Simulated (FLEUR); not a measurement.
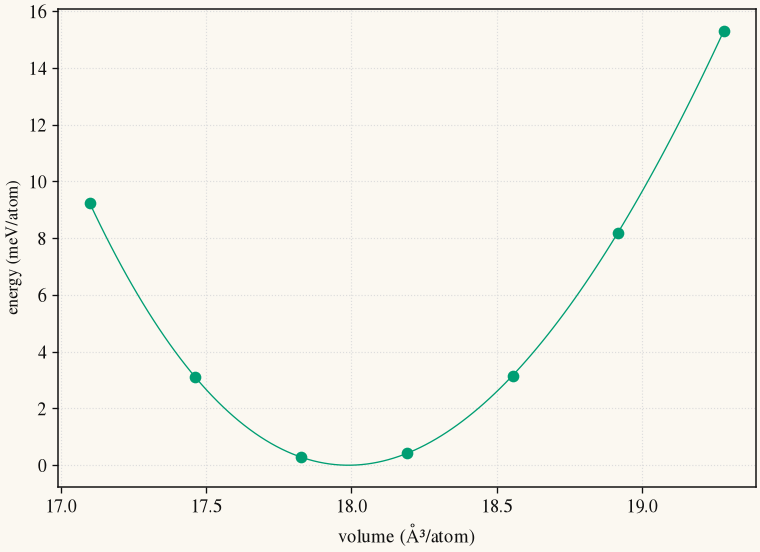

The figure shows the energy against volume for Ga, space group P2_1/m (No. 11).

The given structure:
```xyz
2
Lattice="2.7784 0.0000 0.0000 0.0000 3.2816 0.0000 -1.3434 0.0000 3.9903" Properties=species:S:1:pos:R:3 pbc="T T T"
Ga   -0.6607    2.4612    3.0732
Ga    2.0957    0.8204    0.9171
```

How it was computed, with FLEUR MaX-R8.1 (later development tree): all-electron LAPW DFT, no spin polarisation; energies at scaled volumes of the given cell, shape and fractions fixed, counted from the fit's minimum, third-order Birch-Murnaghan fit. Level: PBEsol.

k mesh 10×8×7; occupations Fermi–Dirac; smearing width 0.05 eV; potentials all electron; program settings basis FLAPW, kmax 4.26 1/bohr.

This calculation gives: equilibrium volume 17.99 Å³/atom and bulk modulus 60.7 GPa.

Now the level changes from PBEsol to LDA. Predict the effect.

The equilibrium volume falls from 17.99 to 17.34 Å³/atom (−3.6 %) and the bulk modulus rises from 60.7 to 66.2 GPa (+9.1 %).

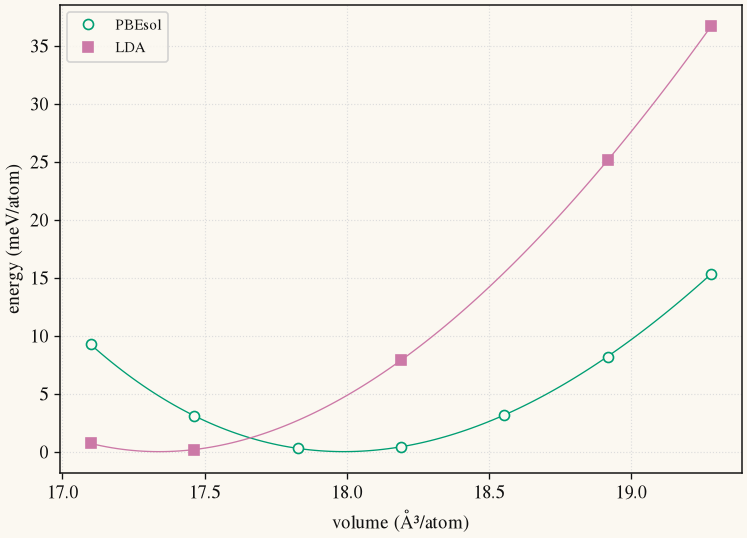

The two results together.

For both, limits of the calculation: shape and atomic fractions are frozen while scaling, which makes layered, chain and framework solids too stiff.

V0 and the bulk modulus come from third-order Birch–Murnaghan fits.
